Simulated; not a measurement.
**AlBH2 (singlet): inputs that go wrong at scale of all distances = 0.872**

3 inputs are run for AlBH2 (singlet) as typed; the log has to tell whether the result can be used and what must change.

Method: the settings change from run to run; program: unnamed code, Gaussian basis.

13 further runs of the same task are left out: 1 for a mislabelled method, 10 that didn't finish, 2 set aside as unsound or not needed.

**1. The system**

The geometry derives from a PBE0/def2-TZVP stationary point (not a proven minimum). All distances are scaled together.

4 atoms, charge 0, spin multiplicity 1.

Atoms are counted from 1 here; the program's logs count them from 0.

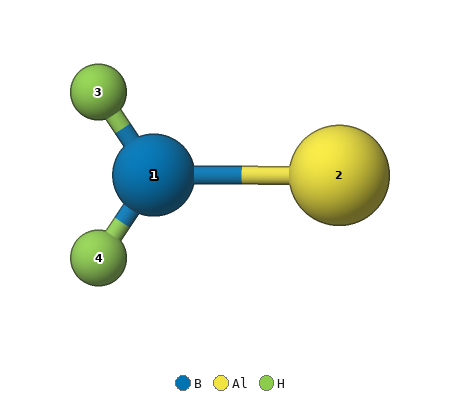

The geometry (boron blue, aluminium yellow, hydrogen green); atoms are numbered from 1 in the order of the file.

Geometry (Å):

```xyz
4
charge 0, multiplicity 1
B     0.00000    0.00000    1.29473
Al    0.00000    0.00000   -0.65894
H     0.00000    0.87634    1.87604
H     0.00000   -0.87634    1.87604
```

**2. Try 1**

in.yaml reads:

```yaml
crystal:
  periodic: [false, false, false]
  atoms:
    - {symbol: B, position_ang: [0.000000, 0.000000, 1.294733]}
    - {symbol: Al, position_ang: [0.000000, 0.000000, -0.658940]}
    - {symbol: H, position_ang: [0.000000, 0.876343, 1.876039]}
    - {symbol: H, position_ang: [0.000000, -0.876343, 1.876039]}
basis:
  gaussian: {orbitals: "6-31G*", point_charges: [{charge: -0.50, position_ang: [3.724, 0.405, 0.765]}]}
correlation: {method: fic_mrcisd_q, electrons: outside_noble_gas, active_space: {window: {electrons: 6, orbitals: 3}, states: [{multiplicity: 1, weights: [1, 1]}], root: 0}}
scf: {lower_state_search: off}
```

On the command line:

```console
> dft run in.yaml --threads 1 --pin off --events-out ev --progress --plain --max-ram 2393MiB
```

The log of the run:

```text
Functional definition: HF
  name "HF"
  cite "Fock, Z. Phys. 61, 126 (1930) doi:10.1007/BF01340294"
  parent pbe
  exchange = exact_x
  correlation = 0
these checks for a lower state are left out or cut short: stability, starts, cluster_reference, orbital_swaps, neighbouring_geometries, increment
657 factors; integrals over basis functions are off by at most 1.7e-7 eV
mean field evaluation 1: about -7282.0105 eV, gradient 1.1e1 eV
mean field evaluation 2: about -7282.0132 eV, gradient 1.1e1 eV
mean field evaluation 4: about -7282.5640 eV, gradient 5.8e-1 eV
mean field evaluation 8: about -7282.5665 eV, gradient 1.4e-3 eV
mean field -7282.56649389 eV, -267.6293823497 hartree, gradient 3.3e-6 eV, S^2 0.000000; 0 other end points of the search recorded, 0 dependent functions left out
reference -7282.56649389 eV, -267.6293823497 hartree; 10, 10 occupied and 28, 28 virtual orbitals, 657 factors
Error: 2 states are sought, and the space of determinants holds 1 states of this symmetry and spin
```

Wall time 0.27 s (1 thread of Arm Neoverse V2, shared host).

What is wrong: The run stopped with an error. It says: «2 states are sought, and the space of determinants holds 1 states of this symmetry and spin». Cure: ask for fewer states or enlarge the space.

**3. Try 2**

in.yaml reads:

```yaml
crystal:
  periodic: [false, false, false]
  atoms:
    - {symbol: B, position_ang: [0.000000, 0.000000, 1.294733]}
    - {symbol: Al, position_ang: [0.000000, 0.000000, -0.658940]}
    - {symbol: H, position_ang: [0.000000, 0.876343, 1.876039]}
    - {symbol: H, position_ang: [0.000000, -0.876343, 1.876039]}
basis:
  gaussian: {orbitals: 6-31G}
correlation: {active_space: {window: {electrons: 2, orbitals: 1}}}
```

Same command.

The log of the run:

```text
Functional definition: HF
  name "HF"
  cite "Fock, Z. Phys. 61, 126 (1930) doi:10.1007/BF01340294"
  parent pbe
  exchange = exact_x
  correlation = 0
328 factors; integrals over basis functions are off by at most 1.8e-4 eV
mean field evaluation 1: about -7281.3732 eV, gradient 9.7e0 eV
mean field evaluation 2: about -7281.3716 eV, gradient 9.7e0 eV
mean field evaluation 4: about -7281.8322 eV, gradient 5.1e-1 eV
mean field evaluation 8: about -7281.8335 eV, gradient 2.1e-4 eV
mean field evaluation 16: about -7279.4728 eV, gradient 1.6e0 eV
mean field -7281.83348863 eV, -267.6024449030 hartree, gradient 2.4e-6 eV, S^2 0.000000; 2 other end points of the search recorded, 0 dependent functions left out
reference -7281.83348863 eV, -267.6024449030 hartree; 10, 10 occupied and 16, 16 virtual orbitals, 328 factors
state -7281.83348863 eV, -267.6024449030 hartree
Total energy: -7281.83348863 eV, -267.6024449030 hartree
```

Wall time 0.18 s (1 thread of Arm Neoverse V2, shared host).

The program accepted this input and the run converged. From the report: 1 determinant; active occupations 2.00. With so small a space the active step adds no correlation: the energy is the mean field's.

**4. Try 3**

in.yaml reads:

```yaml
crystal:
  periodic: [false, false, false]
  atoms:
    - {symbol: B, position_ang: [0.000000, 0.000000, 1.294733]}
    - {symbol: Al, position_ang: [0.000000, 0.000000, -0.658940]}
    - {symbol: H, position_ang: [0.000000, 0.876343, 1.876039]}
    - {symbol: H, position_ang: [0.000000, -0.876343, 1.876039]}
basis:
  gaussian: {orbitals: STO-3G}
magnetization: {spin_polarized: false}
hamiltonian: {pseudopotentials: {relativity: scalar}}
correlation: {method: ccsd_t, frozen_orbitals: {B: 0}}
```

Same command.

The log of the run:

```text
Functional definition: HF
  name "HF"
  cite "Fock, Z. Phys. 61, 126 (1930) doi:10.1007/BF01340294"
  parent pbe
  exchange = exact_x
  correlation = 0
Error: "frozen_orbitals" has no count for Al
```

It took 0.03 s on 1 thread of Arm Neoverse V2, shared host.

**Diagnosis.** The run was refused. The frozen-orbital counts are incomplete or too large. To mend it, leave frozen_orbitals out, or give each element a count that its core has.

**5. How the runs ended**

```csv
try,level,ended,cause,time
1,"MRCISD+Q(6,3)/6-31G*",stopped by an error,"2 states are sought, and the space of determinants holds 1 states of this symmetry and spin",0.27 s
2,"CASSCF(2,1)/6-31G",converged,,0.18 s
3,CCSD(T) on RHF/STO-3G,refused,the frozen-orbital counts are incomplete or too large,0.03 s
```

1 stopped by an error, 1 converged, 1 refused.
